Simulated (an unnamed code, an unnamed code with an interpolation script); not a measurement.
## Settings in Wannier-interpolated G0W0: ThSO (P4/nmm)

Aim: vary the Wannier model and the GW settings for ThSO (P4/nmm) and see what the interpolated bands lose.

Calculated with the unnamed code; maximally localised Wannier functions, LDA, plane waves, PAW; PAW set soft_1.

## 1. The starting structure

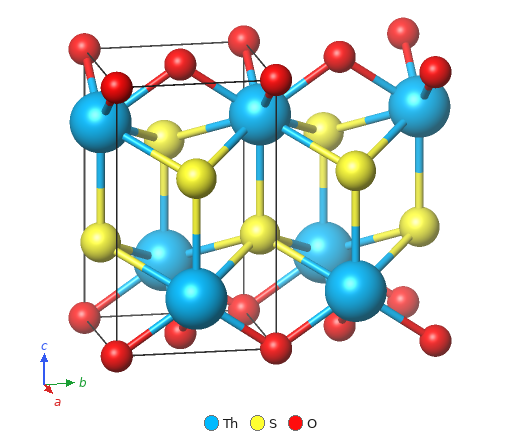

The cell as given, slightly off an axis (thorium blue, sulfur yellow, oxygen red). 1×2×1 cells are drawn. Some periodic images of atoms are drawn too.

The cell and positions come from the Crystallography Open Database and are kept as given unless a step says otherwise. Spin-orbit coupling is left out unless a step names it.

## 2. Wannier model on 8×8×8

Localised functions give a small Hamiltonian that interpolates between mesh points at no cost.

Input file input.yaml:

```yaml
crystal:
  lattice:
    - [3.963, 0.0, 0.0]
    - [0.0, 3.963, 0.0]
    - [0.0, 0.0, 6.746]
  atoms:
    - { symbol: Th, position: [0.0, 0.5, 0.2] }
    - { symbol: Th, position: [0.5, 0.0, 0.8] }
    - { symbol: S, position: [0.0, 0.5, 0.647] }
    - { symbol: S, position: [0.5, 0.0, 0.353] }
    - { symbol: O, position: [0.0, 0.0, 0.0] }
    - { symbol: O, position: [0.5, 0.5, 0.0] }
kpoints:
  mp_grid: { grid: [4, 4, 4] }
hamiltonian:
  xc: lda
  pseudopotentials: { kind: paw, paw: { folder: soft_1 }, xc_functional: pbe }
scf:
  occupations: { method: fixed }
  n_extra_bands: 56
output:
  wannier:
    kmesh: [8, 8, 8]
    projections:
      - { species: O, l: p, shell: 2 }
      - { species: S, l: p, shell: 3 }
      - { species: Th, l: f, shell: 5 }
    minimise: true
    write_hr: true
    seedname: w
    conv_tol: 1.0e-06
    max_iter: 20000
    stability_check: false
    disentanglement:
      window: [6.35, 19.54]
      frozen_window: [6.35, 15.62]
      conv_tol: 1.0e-08
```

Command:

```bash
$ dft run input.yaml --threads 8 --pin off --max-ram 18432MiB --backend cpu --events-out ev --progress --plain --runs-dir out
```

Numbers of over 12 decimals in the logs are rounded to 6 here.

The program printed:

```text
Th: projections on atomic orbitals take those of the free atom [Xe 4f14 5d10] 5f0 6s2 6p6 6d2 7s2, of charge +0.00 (hamiltonian.pseudopotentials.projection_atoms); the dataset's partial waves leave at most 9.7e-5 of an orbital's norm unspanned inside its sphere
scf.n_extra_bands = 56 over 24 filled bands (N_el = 48.0): the run solves 80 bands
Engine: dft, x86_64-unknown-linux-gnu
Pseudopotentials: kind: paw
Pseudopotential: Th, paw, valence charge 12, recommended cutoff 420 eV (normal), soft_1/Th.paw
Pseudopotential: S, paw, valence charge 6, recommended cutoff 420 eV (normal), soft_1/S.paw
Pseudopotential: O, paw, valence charge 6, recommended cutoff 420 eV (normal), soft_1/O.paw
Functional definition: SPW92
  exchange = slater_x
  correlation = pw_c
Crystal: 6 atoms, lattice volume = 105.948 Å³
Basis set: ecut = 420 eV, 2079 PW (Γ)
Bands: 80, of which v1, the nominal top of the filled ones, is band 24 counted from 1 (23 counted from 0)
Symmetry: 16 space group operations
Space group: P4/nmm (ITA 129), of the structure as read, at distance tolerance 4.7e-5 Å
k-points: 18 of 64
Non-local potential: Th, projectors of the file, l = 0: 3, l = 1: 2, l = 2: 2, l = 3: 3
Non-local potential: S, projectors of the file, l = 0: 2, l = 1: 2, l = 2: 1
Non-local potential: O, projectors of the file, l = 0: 2, l = 1: 2, l = 2: 1
PAW form: soft (Blöchl's): semilocal exchange-correlation on the pseudo side does not see the compensation charge
PAW frozen core: Th, regenerated for the run's functional, and the local potential with it (the file was generated under x = pbe(κ = 0.804, μ = 0.219515), c = pbe(β = 0.066725))
PAW frozen core: S, regenerated for the run's functional, and the local potential with it (the file was generated under x = pbe(κ = 0.804, μ = 0.219515), c = pbe(β = 0.066725))
PAW frozen core: O, regenerated for the run's functional, and the local potential with it (the file was generated under x = pbe(κ = 0.804, μ = 0.219515), c = pbe(β = 0.066725))
PAW one-centre angular grid: Th, 590 points (default); XC on 64 Gauss nodes
PAW one-centre angular grid: S, 110 points (default); XC on 64 Gauss nodes
PAW one-centre angular grid: O, 110 points (default); XC on 64 Gauss nodes
Initial density: superposition of atomic densities (chi_scale 0.1, normalization cell, long waves kept (reshape's long-wave potential 0.11 eV rms))
Initial wavefunctions: pseudopotential atomic-orbital guess
Functional: x = slater, c = lda
SCF iter   1: F=—  HF=-28618.282858 eV  |F-HF|=—  |Δ(HF+E_count)|=         —  Δρ=6.64e-2  dr2=6.92e0  ethr=3.10e-3  ⟨swp⟩=4.2  Hψ=4965  notcnv=0  defer=862
preconditioner: auto → Resta (q_TF=auto, 2.391 Å⁻¹)  ε∞=2.3  [insulator: Δε(μ)=0.719 eV  Ē_g=20.745 eV  n_scr=20 (ndim 8)  ℏωp=23.9 eV  f_vac=0.000  ε∞_Penn≈2.3]
[...]
Internal energy: -28617.051105 eV  (E = F + TS)
E sigma→0 (E₀):  -28617.051105 eV
Fermi energy:    12.188208 eV
--- Per-component energies (eV) ---
  E_band       = 43.431328
  E_kinetic    = 997.170352
  E_local      = -1742.411955  (includes V_loc(G=0)·N_el)
  E_nonlocal   = 482.864788
  E_hartree    = 612.889287
  E_xc         = -1507.665489
  E_vxc        = -712.370589  (∫ρ·V_xc dr)
  E_paw        = -24433.746597  (= ΣΔE_a)
  E_vpaw       = -207.601258  (= ΣTr[D̂ρ^β])
  E_aug_tail   = 0.001566  (compensation charges beyond the density's cutoff)
  E_ewald      = -3027.134862
  E_core_change = 0.981805  (= ΣΔE_core)
  E_smearing   = -0.000000  (= −TS)
  E_closure    = -0.000000  (closes the sum)
  Σ components = -28617.051105   (vs F -28617.051105, Δ=0.00e0)
--- Band table (eV; the first three rows and the last of 18) ---
  k-point 0: bands = [... 20 lower, 10.2533, 12.0110, 12.0110, 12.1882, 13.0230, 14.4320, 15.0679, 15.2755, ... 52 higher]
  k-point 1: bands = [... 20 lower, 10.5142, 11.6344, 11.7874, 11.7874, 13.2303, 14.2324, 15.0867, 15.3260, ... 52 higher]
  k-point 2: bands = [... 20 lower, 10.9035, 10.9035, 11.4188, 11.4188, 13.7066, 13.7614, 15.1135, 15.3299, ... 52 higher]
  k-point 17: bands = [... 20 lower, 10.9943, 10.9943, 11.0615, 11.0615, 15.1163, 15.1163, 15.1678, 15.1678, ... 52 higher]
Wannier search: line search 1 of at most 20000: gauge-dependent spread (as the search counts it) 8.7886405 Å², largest recent change 1.2e0 Å² against conv_tol 1.0e-6 Å², 0 stops escaped
Wannier search: line search 100 of at most 20000: gauge-dependent spread (as the search counts it) 5.4952587 Å², largest recent change 5.3e-4 Å² against conv_tol 1.0e-6 Å², 0 stops escaped
Wannier search: line search 200 of at most 20000: gauge-dependent spread (as the search counts it) 5.4514667 Å², largest recent change 4.2e-4 Å² against conv_tol 1.0e-6 Å², 0 stops escaped
Wannier search: line search 300 of at most 20000: gauge-dependent spread (as the search counts it) 5.4231896 Å², largest recent change 2.5e-4 Å² against conv_tol 1.0e-6 Å², 0 stops escaped
Wannier search: line search 400 of at most 20000: gauge-dependent spread (as the search counts it) 5.4070014 Å², largest recent change 1.2e-4 Å² against conv_tol 1.0e-6 Å², 0 stops escaped
Wannier search: line search 500 of at most 20000: gauge-dependent spread (as the search counts it) 5.3983772 Å², largest recent change 7.4e-5 Å² against conv_tol 1.0e-6 Å², 0 stops escaped
Wannier search: line search 600 of at most 20000: gauge-dependent spread (as the search counts it) 5.3940659 Å², largest recent change 3.5e-5 Å² against conv_tol 1.0e-6 Å², 0 stops escaped
Wannier search: line search 700 of at most 20000: gauge-dependent spread (as the search counts it) 5.3919276 Å², largest recent change 1.5e-5 Å² against conv_tol 1.0e-6 Å², 0 stops escaped
Wannier search: line search 800 of at most 20000: gauge-dependent spread (as the search counts it) 5.3908709 Å², largest recent change 8.9e-6 Å² against conv_tol 1.0e-6 Å², 0 stops escaped
Wannier search: line search 900 of at most 20000: gauge-dependent spread (as the search counts it) 5.3903619 Å², largest recent change 4.1e-6 Å² against conv_tol 1.0e-6 Å², 0 stops escaped
Wannier search: line search 1000 of at most 20000: gauge-dependent spread (as the search counts it) 5.3901140 Å², largest recent change 1.7e-6 Å² against conv_tol 1.0e-6 Å², 0 stops escaped
[key lines of the parts left out:]
SCF converged after 8 iterations
Free energy (F): -28617.051105 eV
```

Elapsed: 34 s, on 8 threads of AMD EPYC 7B13 (Zen 3), shared host; peak memory 1.9 GiB; 3.1 min of CPU time.

Reading the cycles: dr2 is the Hartree energy of the density residual (eV), the measure of convergence; HF is the Harris–Foulkes estimate of the energy, which meets the free energy F at convergence.

Numbers from this step:

- gauge-invariant spread: 46.23 Å²
- diagonal spread: 0.04890 Å²
- off-diagonal spread: 5.341 Å²
- total spread: 51.62 Å²
- least projectability: 0.3091
- localisation steps: 1071
- disentanglement steps: 305
- r.m.s. interpolation error: 5.58e-4 eV
- r.m.s. error near the gap: 7.76e-4 eV

Near the gap the model misses directly solved bands by 0.8 meV r.m.s. and by 6 meV at most in the window tested. This tests the starting bands, not the corrections carried with them.

## 3. Wannier model on 4×4×4

input.yaml: that of step 2 with these lines changed.

```diff
@@ -22,3 +22,3 @@
   wannier:
-    kmesh: [8, 8, 8]
+    kmesh: [4, 4, 4]
     projections:
```

The program printed:

```text
[...]
Crystal: 6 atoms, lattice volume = 105.948 Å³
Basis set: ecut = 420 eV, 2079 PW (Γ)
Bands: 80, of which v1, the nominal top of the filled ones, is band 24 counted from 1 (23 counted from 0)
Symmetry: 16 space group operations
[...]
k-points: 18 of 64
[...]
SCF iter   1: F=—  HF=-28618.282858 eV  |F-HF|=—  |Δ(HF+E_count)|=         —  Δρ=6.64e-2  dr2=6.92e0  ethr=3.10e-3  ⟨swp⟩=4.2  Hψ=4965  notcnv=0  defer=862
[...]
SCF iter   8: F=-28617.051105 eV  HF=-28617.051105 eV  |F-HF|=4.57e-8  |Δ(HF+E_count)|=   3.99e-7  Δρ=8.12e-6  dr2=7.99e-8  ethr=2.08e-10  ⟨swp⟩=12.9  Hψ=11393  notcnv=0
SCF 1 converged in 8 iterations: F = -28617.051105 eV  dr2 = 7.99e-8
[...]
NSCF: frozen V_eff on 22 k-points
[...]
SCF converged after 8 iterations
Free energy (F): -28617.051105 eV
[...]
Internal energy: -28617.051105 eV  (E = F + TS)
E sigma→0 (E₀):  -28617.051105 eV
Fermi energy:    12.188208 eV
[...]
--- Band table (eV; the first three rows and the last of 18) ---
  k-point 0: bands = [... 20 lower, 10.2533, 12.0110, 12.0110, 12.1882, 13.0230, 14.4320, 15.0679, 15.2755, ... 52 higher]
  k-point 1: bands = [... 20 lower, 10.5142, 11.6344, 11.7874, 11.7874, 13.2303, 14.2324, 15.0867, 15.3260, ... 52 higher]
  k-point 2: bands = [... 20 lower, 10.9035, 10.9035, 11.4188, 11.4188, 13.7066, 13.7614, 15.1135, 15.3299, ... 52 higher]
  k-point 17: bands = [... 20 lower, 10.9943, 10.9943, 11.0615, 11.0615, 15.1163, 15.1163, 15.1678, 15.1678, ... 52 higher]
[...]
```

Elapsed: 4.7 s, on 8 threads; peak memory 0.74 GiB.

Numbers from this step:

- gauge-invariant spread: 42.50 Å²
- diagonal spread: 0.04867 Å²
- off-diagonal spread: 4.933 Å²
- total spread: 47.48 Å²
- least projectability: 0.3091
- localisation steps: 242
- disentanglement steps: 106
- r.m.s. interpolation error: 0.007989 eV
- r.m.s. error near the gap: 0.009649 eV

Near the gap the model misses directly solved bands by 9.6 meV r.m.s. and by 64 meV at most in the window tested. This tests the starting bands, not the corrections carried with them.

Frozen up to 3.43 eV; above it the model need not follow the bands. The electronic bands at the labelled points (eV, zero at the valence-band top; v1 is the highest filled band, c1 the lowest empty one):

```csv
point,v4,v3,v2,v1,c1,c2,c3,c4
Γ,-1.93,-0.18,-0.18,0.00,0.83,2.24,2.88,3.09
X,-2.14,-2.14,-1.46,-1.46,2.79,2.79,3.35,3.35
M,-1.95,-1.95,-1.26,-1.26,2.74,2.74,3.30,3.30
Γ,-1.93,-0.18,-0.18,0.00,0.83,2.24,2.88,3.09
Z,-1.28,-1.28,-0.77,-0.77,1.52,1.57,2.93,3.14
R,-1.94,-1.94,-1.21,-1.21,2.78,2.78,3.28,3.28
A,-1.19,-1.19,-1.13,-1.13,2.93,2.93,2.98,2.98
Z,-1.28,-1.28,-0.77,-0.77,1.52,1.57,2.93,3.14
jump to X,-2.14,-2.14,-1.46,-1.46,2.79,2.79,3.35,3.35
R,-1.94,-1.94,-1.21,-1.21,2.78,2.78,3.28,3.28
jump to M,-1.95,-1.95,-1.26,-1.26,2.74,2.74,3.30,3.30
A,-1.19,-1.19,-1.13,-1.13,2.93,2.93,2.98,2.98
```

The same for Kohn-Sham, solved directly:

```csv
point,v4,v3,v2,v1,c1,c2,c3,c4
Γ,-1.93,-0.18,-0.18,0.00,0.83,2.24,2.88,3.09
X,-2.14,-2.14,-1.46,-1.46,2.79,2.79,3.35,3.35
M,-1.95,-1.95,-1.26,-1.26,2.74,2.74,3.30,3.30
Γ,-1.93,-0.18,-0.18,0.00,0.83,2.24,2.88,3.09
Z,-1.28,-1.28,-0.77,-0.77,1.52,1.57,2.93,3.14
R,-1.94,-1.94,-1.21,-1.21,2.78,2.78,3.28,3.28
A,-1.19,-1.19,-1.13,-1.13,2.93,2.93,2.98,2.98
Z,-1.28,-1.28,-0.77,-0.77,1.52,1.57,2.93,3.14
X,-2.14,-2.14,-1.46,-1.46,2.79,2.79,3.35,3.35
R,-1.94,-1.94,-1.21,-1.21,2.78,2.78,3.28,3.28
M,-1.95,-1.95,-1.26,-1.26,2.74,2.74,3.30,3.30
A,-1.19,-1.19,-1.13,-1.13,2.93,2.93,2.98,2.98
```

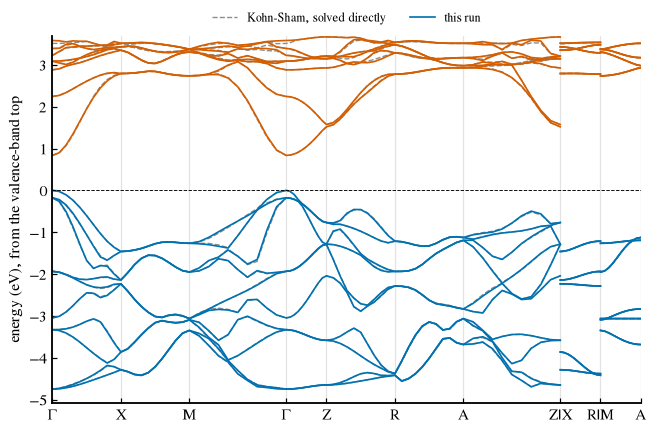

Electronic bands along the path; lines of filled and empty bands in two colours; dashed: Kohn-Sham, solved directly.

## 4. A faulty Wannier input

input.yaml: that of step 3 with these lines changed.

```diff
@@ -34,4 +34,4 @@
     disentanglement:
-      window: [6.35, 19.54]
-      frozen_window: [6.35, 15.62]
+      window: [-5.83, 7.36]
+      frozen_window: [-5.83, 3.43]
       conv_tol: 1.0e-08
```

The program printed:

```text
Th: projections on atomic orbitals take those of the free atom [Xe 4f14 5d10] 5f0 6s2 6p6 6d2 7s2, of charge +0.00 (hamiltonian.pseudopotentials.projection_atoms); the dataset's partial waves leave at most 9.7e-5 of an orbital's norm unspanned inside its sphere
scf.n_extra_bands = 56 over 24 filled bands (N_el = 48.0): the run solves 80 bands
Engine: dft, x86_64-unknown-linux-gnu
Pseudopotentials: kind: paw
Pseudopotential: Th, paw, valence charge 12, recommended cutoff 420 eV (normal), soft_1/Th.paw
Pseudopotential: S, paw, valence charge 6, recommended cutoff 420 eV (normal), soft_1/S.paw
Pseudopotential: O, paw, valence charge 6, recommended cutoff 420 eV (normal), soft_1/O.paw
Functional definition: SPW92
  exchange = slater_x
  correlation = pw_c
Crystal: 6 atoms, lattice volume = 105.948 Å³
Basis set: ecut = 420 eV, 2079 PW (Γ)
Bands: 80, of which v1, the nominal top of the filled ones, is band 24 counted from 1 (23 counted from 0)
Symmetry: 16 space group operations
Space group: P4/nmm (ITA 129), of the structure as read, at distance tolerance 4.7e-5 Å
k-points: 18 of 64
Non-local potential: Th, projectors of the file, l = 0: 3, l = 1: 2, l = 2: 2, l = 3: 3
Non-local potential: S, projectors of the file, l = 0: 2, l = 1: 2, l = 2: 1
Non-local potential: O, projectors of the file, l = 0: 2, l = 1: 2, l = 2: 1
PAW form: soft (Blöchl's): semilocal exchange-correlation on the pseudo side does not see the compensation charge
PAW frozen core: Th, regenerated for the run's functional, and the local potential with it (the file was generated under x = pbe(κ = 0.804, μ = 0.219515), c = pbe(β = 0.066725))
[...]
NSCF: frozen V_eff on 22 k-points
the Wannier pass solved 22 of the 64 points of its mesh, and has the states at the others by symmetry: states obtained by the crystal's operations at points that were solved too leave a residual of 4.78e-13 eV (read by the count's bands and the next), within 6.67e-6 eV
SCF converged after 8 iterations
Free energy (F): -28617.051105 eV
Harris-Foulkes:  -28617.051105 eV  (|F-HF|=4.57e-8)
Internal energy: -28617.051105 eV  (E = F + TS)
E sigma→0 (E₀):  -28617.051105 eV
Fermi energy:    12.188208 eV
--- Per-component energies (eV) ---
  E_band       = 43.431328
  E_kinetic    = 997.170352
  E_local      = -1742.411955  (includes V_loc(G=0)·N_el)
  E_nonlocal   = 482.864788
  E_hartree    = 612.889287
  E_xc         = -1507.665489
  E_vxc        = -712.370589  (∫ρ·V_xc dr)
  E_paw        = -24433.746597  (= ΣΔE_a)
  E_vpaw       = -207.601258  (= ΣTr[D̂ρ^β])
  E_aug_tail   = 0.001566  (compensation charges beyond the density's cutoff)
  E_ewald      = -3027.134862
  E_core_change = 0.981805  (= ΣΔE_core)
  E_smearing   = -0.000000  (= −TS)
  E_closure    = -0.000000  (closes the sum)
  Σ components = -28617.051105   (vs F -28617.051105, Δ=0.00e0)
--- Band table (eV; the first three rows and the last of 18) ---
  k-point 0: bands = [... 20 lower, 10.2533, 12.0110, 12.0110, 12.1882, 13.0230, 14.4320, 15.0679, 15.2755, ... 52 higher]
  k-point 1: bands = [... 20 lower, 10.5142, 11.6344, 11.7874, 11.7874, 13.2303, 14.2324, 15.0867, 15.3260, ... 52 higher]
  k-point 2: bands = [... 20 lower, 10.9035, 10.9035, 11.4188, 11.4188, 13.7066, 13.7614, 15.1135, 15.3299, ... 52 higher]
  k-point 17: bands = [... 20 lower, 10.9943, 10.9943, 11.0615, 11.0615, 15.1163, 15.1163, 15.1678, 15.1678, ... 52 higher]
Error: output.wannier: at mesh point 0 (counted from 0) output.wannier.disentanglement.window holds 11 states for 26 functions, beside 0 of inner shells that are left out. Raise the window's top, and output.wannier.disentanglement.top_band where it is typed. No Wannier file is written
```

Run time: 3.4 s. Hardware: 8 threads; peak memory 0.74 GiB.

The self-consistent loop converged; the step after it was not made. The program's words: output.wannier: at mesh point 0 (counted from 0) output.wannier.disentanglement.window holds 11 states for 26 functions, beside 0 of inner shells that are left out. Raise the window's top, and output.wannier.disentanglement.top_band where it is typed. No Wannier file is written

The fault put into this input: windows typed from the Fermi level.

## 5. G0W0: 4×4×4 mesh, 441 empty bands, screening to 150 eV, PAW set soft_1 files

G0W0 replaces the xc potential by the self-energy, built once from these orbitals. Only a window of levels is corrected, while the sums run over the empty bands that the input names.

This step: G0W0 on LDA, plane waves, PAW; PAW set soft_1.

input.yaml, the sections that differ from step 4:

```yaml
scf:
  occupations: { method: fixed }
gw:
  n_empty_bands: 441
  ecut_chi: 150.0
  qp_bands: [v12, c8]
  screening: { model: contour_deformation }
# crystal, kpoints, hamiltonian: as in step 4
# output: removed
```

The program printed:

```text
[...]
Crystal: 6 atoms, lattice volume = 105.948 Å³
Basis set: ecut = 420 eV, 2079 PW (Γ)
Bands: 30, of which v1, the nominal top of the filled ones, is band 24 counted from 1 (23 counted from 0)
Symmetry: 16 space group operations
[...]
k-points: 18 of 64
[...]
17    24     11.0614   -20.4890     2.6556   -17.3554  0.7600    10.5803    10.5835  root
[...]
17    29     15.3592   -15.9313    -7.6021   -25.8513  0.7397    17.8388    17.6772  root ?
    17    30     15.3592   -15.9313    -7.6021   -25.8513  0.7397    17.8388    17.6772  root ?
    17    31     15.6996   -15.6421    -8.2453   -26.1727  0.7235    18.1814    17.9849  root ?
    17    32     15.6996   -15.6421    -8.2453   -26.1727  0.7235    18.1814    17.9849  root ?
[key lines of the parts left out:]
SCF converged after 8 iterations
Free energy (F): -28617.051105 eV
Fermi energy:    12.188135 eV
```

It took 7.8 min on 8 threads; peak memory 3 GiB.

The G0W0 gap on the mesh is 2.160 eV.

(Part 1 of 2 ends here.)

[Paths, hosts, dates, memory and timing lines, banners, echoed tables and standing remarks are left out of the program output.]

[Logs are printed without paths, hosts, clocks, repeated set-up lines and the standing remarks that a program may print on its own settings, such as how far it seeks lower states.]

[Runs of the session that timed out or met a known fault of the program may be left out.]

[Hosts, paths, dates, database ids (printed as entryN), source tags and the programs' standing remarks are cut or masked in the printed files.]
